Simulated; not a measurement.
This input was run:

```
crystal:
  lattice:
    - [5.9667029457, -0.0039574669, -0.0028325061]
    - [0.0016991424, 5.966246204, -0.0006837831]
    - [0.0028473485, 0.0009774764, 5.9661384042]
  atoms:
    - { symbol: Cs, position: [0.0026676295, 0.0073340801, 2.8206e-06] }
    - { symbol: Sr, position: [0.5121485734, 0.501833524, 0.4999910651] }
    - { symbol: Br, position: [0.5160954504, 0.4998734272, 0.9999892347] }
    - { symbol: Br, position: [0.0125812831, 0.4993950827, 0.4999001499] }
    - { symbol: Br, position: [0.5165060536, 0.0015638861, 0.5001147197] }
kpoints:
  mp_grid: { grid: [4, 4, 4] }
  band_path:
    path:
      - [0.0, 0.0, 0.0]
      - [0.0, 0.0, 0.5]
      - [-0.5, 0.0, 0.0]
      - [0.0, -0.5, 0.0]
      - [0.5, -0.5, -0.5]
      - [0.5, -0.5, 0.0]
      - [0.0, -0.5, -0.5]
      - [0.5, 0.0, 0.5]
    npoints: 1
hamiltonian:
  xc: pbe
scf:
  occupations: { method: fermi_dirac, width: 0.02 }
  n_extra_bands: 5
output:
  forces: true
  stress: true
  eigenvalues: true
  write_density: true
  write_potential: true
  elf: true
  volumetric_format: npy
```

Run as:
```bash
dft run input.yaml --threads 4 --pin off --max-ram 4608MiB --backend cpu --events-out ev --progress --plain --runs-dir out
```

Predict the main features of the density of states.

There is a gap; over the k points computed it is 4.24 eV (indirect; the smallest direct gap is 4.46 eV). The upper group of valence states starts about 2.3 eV under the valence-band top, with a gap beneath it; it holds about 18 electrons a cell.

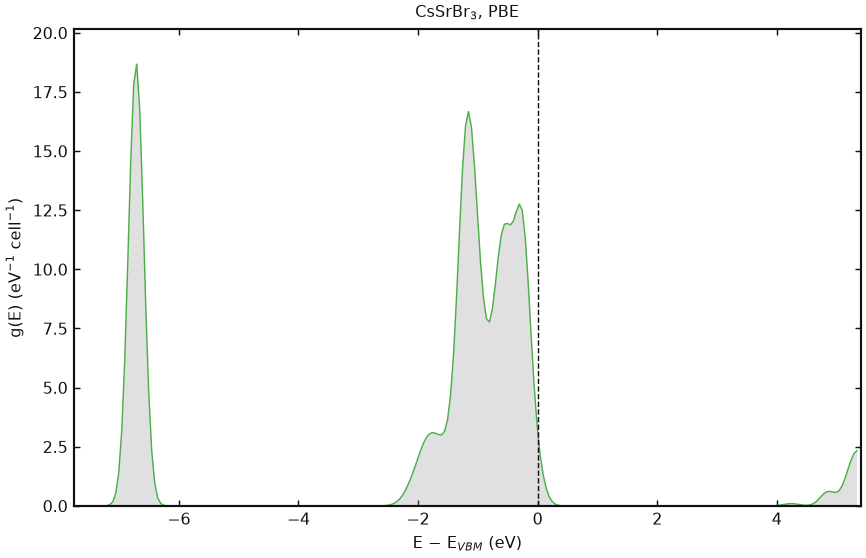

Density of states. Energies are counted from the top of the valence band. The curve is built from the levels of the k mesh with Gaussians 0.3 eV wide, which also blur the band edges.

Run time: the PBE single point behind this (5 atoms in its input) needed 13 s of wall time on 4 threads of AMD EPYC (Zen 3), with a peak memory of 0.57 GiB. The host was shared, so the time is rough. The program was a development build.
